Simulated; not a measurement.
# How GaP absorbs and reflects light, part 2 of 2

What colour and refractive index does GaP have at this level of theory?

DFT, PBE, plane-wave PAW, default files, scalar-relativistic, independent-particle optical response without local fields.

So far, gap on the path (eV): step 2 (ground state and bands) 1.59.

### 3. Spectrum

With the density converged, the vertical transitions are summed over the zone.

This step: DFT, PBE, plane-wave PAW, default files, scalar-relativistic, independent-particle optical response without local fields.

input.yaml

```yaml
crystal:
  lattice:
    - [0.0, 2.72525, 2.72525]
    - [2.72525, 0.0, 2.72525]
    - [2.72525, 2.72525, 0.0]
  atoms:
    - { symbol: Ga, position: [0.0, 0.0, 0.0] }
    - { symbol: P, position: [0.75, 0.75, 0.75] }
kpoints:
  mp_grid: { grid: [7, 7, 7] }
scf:
  occupations: { method: fixed }
hamiltonian:
  xc: pbe
  pseudopotentials: { kind: paw }
output:
  optics:
    e_range: [0, 20]
    de: 0.05
    sigma: 0.1
    nscf_kmesh: { grid: [10, 10, 10] }
    bands: { spectra_wanted_up_to: 20 }
```

On the command line:

```console
> dft run input.yaml --threads 4 --pin off --max-ram 8192MiB --backend cpu --events-out ev --progress --plain --runs-dir out
```

Numbers of over 12 decimals in the logs are rounded to 6 here.

What it wrote:

```text
[...]
Crystal: 2 atoms, lattice volume = 40.481 Å³
Basis set: ecut = 420 eV, 749 PW (Γ)
Bands: 13, of which v1, the nominal top of the filled ones, is band 9 counted from 1 (8 counted from 0)
Symmetry: 24 space group operations
[...]
k-points: 20 of 343 (time reversal used)
[...]
SCF iter   1: F=—  HF=-4539.545166 eV  |F-HF|=—  |Δ(HF+E_count)|=         —  Δρ=1.51e-3  dr2=1.18e-3  ethr=1.77e-3  ⟨swp⟩=5.0  Hψ=1374  notcnv=0  defer=35
[...]
SCF iter   9: F=-4539.544212 eV  HF=-4539.544212 eV  |F-HF|=9.09e-12  |Δ(HF+E_count)|=  2.91e-11  Δρ=2.00e-7  dr2=7.62e-12  ethr=1.00e-12  ⟨swp⟩=6.4  Hψ=1364  notcnv=0
SCF 1 converged in 9 iterations: F = -4539.544212 eV  dr2 = 7.62e-12
[...]
NSCF: frozen V_eff on 47 k-points
[...]
output.optics: what the bands over the 30 summed would add to eps1, eps2 and the energy-loss function is held between a lower and an upper bound (7 Lanczos steps). eps1, eps2 and their loss function (loss_summed_bands) are given on every row as the summed bands alone make them. Along an axis, on a row where the two bounds hold the loss function to about 1 % of the greater of itself and 0.5 % of |1/eps|, its cell (loss_completed) is given, with the completed eps1 and eps2 that it is formed of (a cell that is left empty reads nan in the table and null in the record). The two bounds hold it so along every axis on all 401 rows up to 20.000 eV. [rest of the remark cut]
SCF converged after 9 iterations
Free energy (F): -4539.544212 eV
[...]
Internal energy: -4539.544212 eV  (E = F + TS)
E sigma→0 (E₀):  -4539.544212 eV
Fermi energy:    7.087828 eV
[...]
--- Band table (eV; the first three rows and the last of 20) ---
  k-point 0: bands = [... 5 lower, -5.4049, 7.0878, 7.0878, 7.0878, 8.9157, 10.9716, 10.9716, 10.9716]
  k-point 1: bands = [... 5 lower, -5.1414, 5.1360, 6.7992, 6.7992, 9.5384, 11.4059, 11.4059, 11.7779]
  k-point 2: bands = [... 5 lower, -4.4115, 2.6147, 6.3116, 6.3116, 9.1263, 11.8835, 11.8835, 14.0040]
  k-point 19: bands = [... 5 lower, -2.4562, 0.6014, 3.2078, 4.2914, 10.6250, 12.4021, 13.4391, 14.1338]
```

The job ended after 6.7 s (4 threads of Arm Neoverse V2, shared host; peak memory 0.57 GiB; 25 s of CPU time).

Numbers from this step:

* electronic dielectric constant ε∞, mean over x, y and z (by symmetry where fewer were run): 10.89
* absorption onset, first axis (α over 10⁴ cm⁻¹, or the direct gap if that lies higher): 1.905 eV
* main peak of Im epsilon, first axis: 4.479 eV
* centre of weight of the strongest loss peak in the window: 15.98 eV
* photocurrent from vertical transitions in a film 500 nm thick on a perfect mirror (two passes), AM1.5G, no front reflection, all carriers collected: 16.68 mA/cm²
* least direct gap on the mesh: 1.828 eV
* bands summed: 30
* spectra valid up to: 29.20 eV
* program's estimate of the k-sum error in Im epsilon: 0.27 %
* electrons in the f-sum: 8.717

The Im ε, any direction has structure finer than the step of the table below, so its rows give means over 1 eV, whole bins alone (the curve runs from 0 to 20 eV). Peaks (eV: height): 4.5: 41.8.

Table of Im ε, any direction by photon energy; means over each step:

```csv
photon energy (eV),"Im ε, any direction"
1,0
2,0.645
3,9.91
4,19.8
5,17.8
6,10.1
7,4.71
8,2.70
9,2.17
10,1.42
11,0.905
12,0.611
13,0.437
14,0.323
15,0.225
16,0.191
17,0.232
18,0.192
19,0.226
```

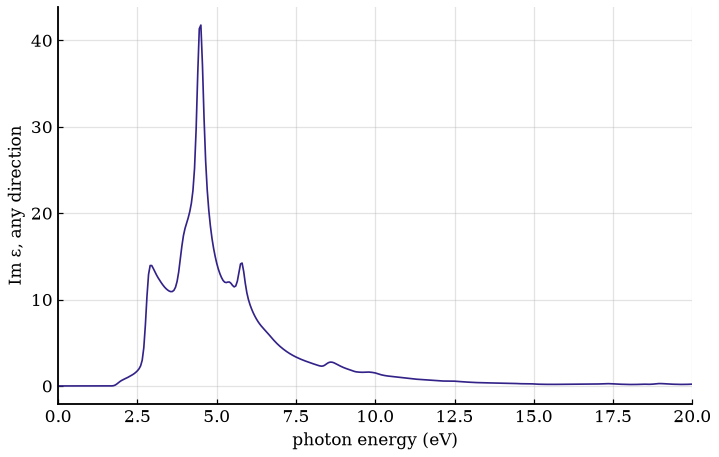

Im ε, any direction against photon energy.

Re ε, any direction against photon energy:

```csv
photon energy (eV),"Re ε, any direction"
0,10.9
2,14.7
4,16.9
6,-7.76
8,-3.52
10,-2.15
12,-1.09
14,-0.438
16,0.0252
18,0.238
20,0.401
```

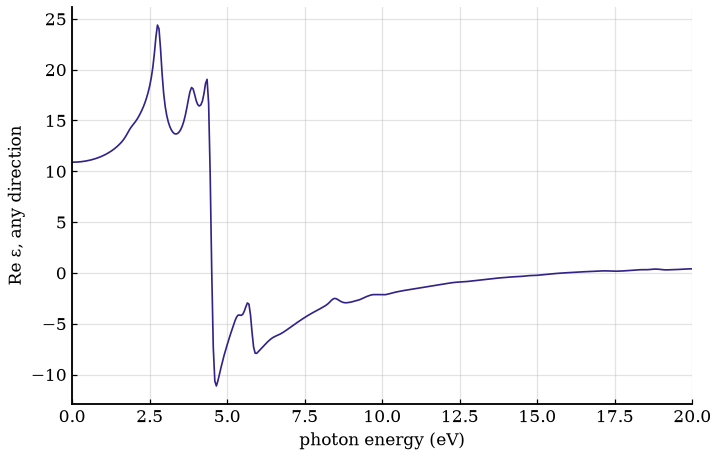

Re ε, any direction, plotted against photon energy.

The refractive index n and extinction k by photon energy:

```csv
photon energy (eV),n,k
0,3.30,0
1,3.40,0
2,3.84,0.0829
3,4.34,1.57
4,4.57,1.99
5,2.10,3.38
6,1.56,3.19
7,0.912,2.50
8,0.659,1.99
9,0.594,1.79
10,0.487,1.55
11,0.345,1.31
12,0.274,1.08
13,0.236,0.901
14,0.229,0.700
15,0.216,0.531
16,0.327,0.286
17,0.487,0.229
18,0.516,0.167
19,0.615,0.225
20,0.653,0.160
```

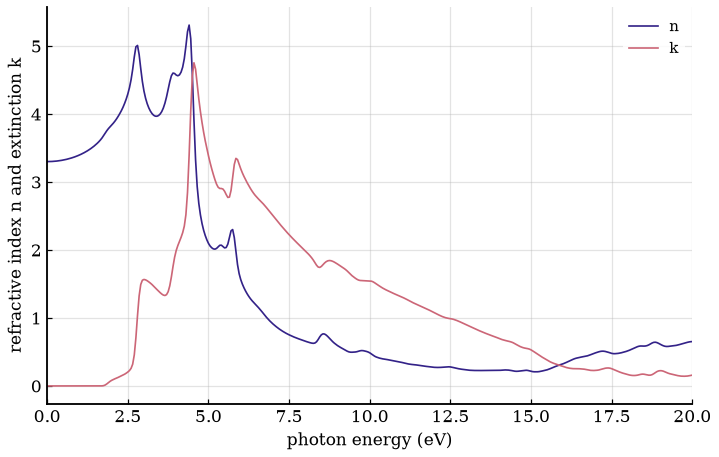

Refractive index n and extinction k, plotted against photon energy.

The reflectivity at normal incidence, any direction by photon energy; read off at these points:

```csv
photon energy (eV),"reflectivity at normal incidence, any direction (%)"
0.0,28.6
1.0,29.7
2.0,34.4
2.8,46.1
3.0,43.9
4.0,47.8
4.6,67.1
5.0,60.1
6.0,62.7
7.0,63.2
8.0,60.7
9.0,58.7
10.0,57.6
11.0,60.7
11.2,61.3
12.0,60.7
13.0,59.6
14.0,54.2
15.0,51.0
16.0,29.0
17.0,13.9
18.0,11.3
19.0,7.48
20.0,5.30
```

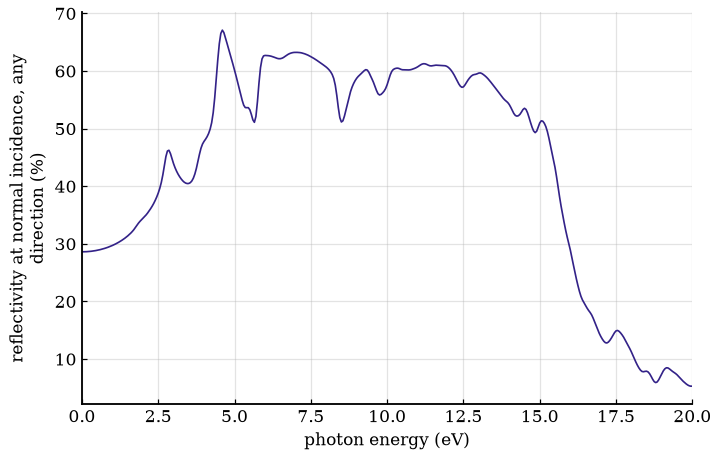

Reflectivity at normal incidence, any direction, plotted against photon energy.

Table of loss function −Im 1/ε at q → 0, any direction by energy loss; read off at these points:

```csv
energy loss (eV),"loss function −Im 1/ε at q → 0, any direction"
1.0,0
2.0,0.00293
3.0,0.0300
4.0,0.0294
5.0,0.0565
6.0,0.0625
7.0,0.0906
8.0,0.136
9.0,0.167
10.0,0.218
11.0,0.270
12.0,0.386
13.0,0.566
14.0,1.09
15.0,2.13
15.8,5.34
16.0,5.24
17.0,2.66
18.0,1.99
19.0,1.50
19.2,1.62
20.0,1.02
```

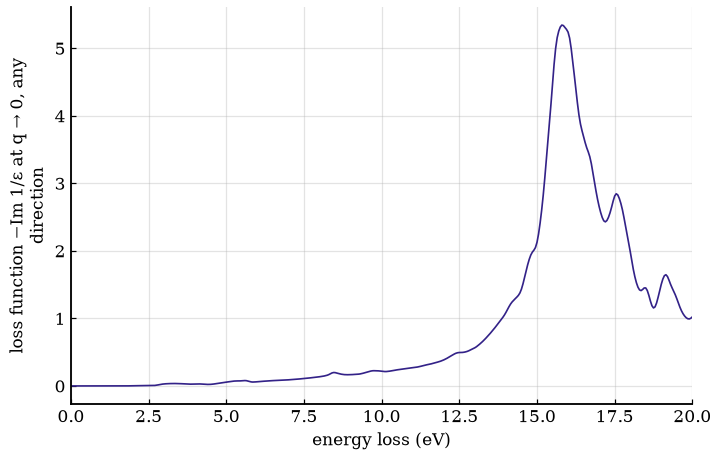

Loss function −Im 1/ε at q → 0, any direction against energy loss.

At chosen wavelengths:

```csv
wavelength (nm),n,k,R (%),1/α
1550,3.36,0.000,29.3,over 1 mm
800,3.57,0.000,31.6,over 1 mm
633,3.82,0.071,34.2,713 nm
532,4.08,0.156,36.8,272 nm
450,4.99,0.743,45.2,48 nm
405,4.21,1.558,43.1,21 nm
365,3.97,1.421,40.6,20 nm
```

Rows near the edge hang on the gap, which this functional as a rule makes too small, and phonon-assisted absorption is left out.

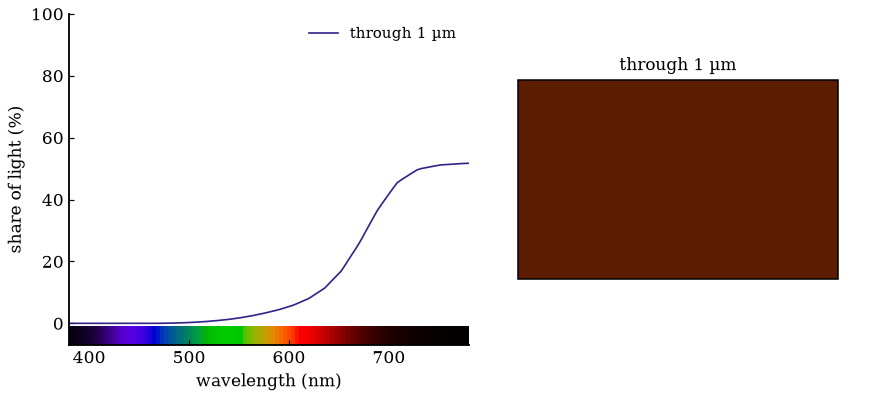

Light through 1 µm across the visible range, with the colour that it makes of daylight (sRGB).

A film 1 µm thick would pass 3 % of daylight and look orange, dark in transmission (x = 0.603, y = 0.392). A larger true gap would move the edge to shorter wavelengths and change the colour.

The f-sum over the summed bands holds 8.7 of the cell's 18 electrons outside the frozen cores, 10 of which lie in bands more than 12 eV below the Fermi level, whose transitions come at higher energies. Up to 20 eV the strength has a mean oscillator energy of 5.1 eV, close to the main peak.

### 4. Outcome

| Quantity | Value |
| --- | --- |
| gap on the path | 1.59 eV |
| least direct gap on the path | 1.83 eV |
| electronic dielectric constant ε∞, mean over x, y and z (by symmetry where fewer were run) (independent particles) | 10.9 |
| absorption onset, first axis (α over 10⁴ cm⁻¹, or the direct gap if that lies higher) | 1.90 eV |
| main peak of Im epsilon, first axis | 4.48 eV |
| centre of weight of the strongest loss peak in the window, first axis | 16.0 eV |
| photocurrent from vertical transitions in a film 500 nm thick on a perfect mirror (two passes), AM1.5G, no front reflection, all carriers collected | 16.7 mA/cm² |

At this level (PBE, independent particles) GaP has ε∞ = 10.9 and n = 3.36 at 1550 nm; absorption sets in near 1.9 eV, and Im ε peaks at 4.5 eV. The gap is indirect (1.59 eV), so absorption without phonons can begin only at the direct gap of 1.83 eV. The absorption coefficient passes 10⁴ cm⁻¹ at 1.90 eV, inside the visible range. The strongest loss structure up to 20 eV has its centre of weight at 16.0 eV; a free-electron gas of the 8.7 electrons in the f-sum would put its plasmon at 17.2 eV. Distinct maxima of Im ε, read by a parabola through the highest points, lie at 2.92 eV (14), 4.48 eV (42) and 5.78 eV (14). The f-sum over the summed bands holds 8.7 of the cell's 18 electrons outside the frozen cores, 10 of which lie in bands more than 12 eV below the Fermi level, whose transitions come at higher energies. Up to 20 eV the strength has a mean oscillator energy of 5.1 eV, close to the main peak. A film 1 µm thick would pass 3 % of daylight and look orange, dark in transmission (x = 0.603, y = 0.392). A larger true gap would move the edge to shorter wavelengths and change the colour. Excitons and phonon-assisted transitions are missing, and so are local fields; PBE gaps are as a rule too small, which pulls the onset down and ε∞ up. In the base run ε includes the program's bounded estimate of what the bands above those summed add.

[Logs are printed without paths, hosts, clocks, repeated set-up lines and the standing remarks that a program may print on its own settings, such as how far it seeks lower states.]

[Hosts, paths, dates, database ids (printed as entryN), source tags and the programs' standing remarks are cut or masked in the printed files.]
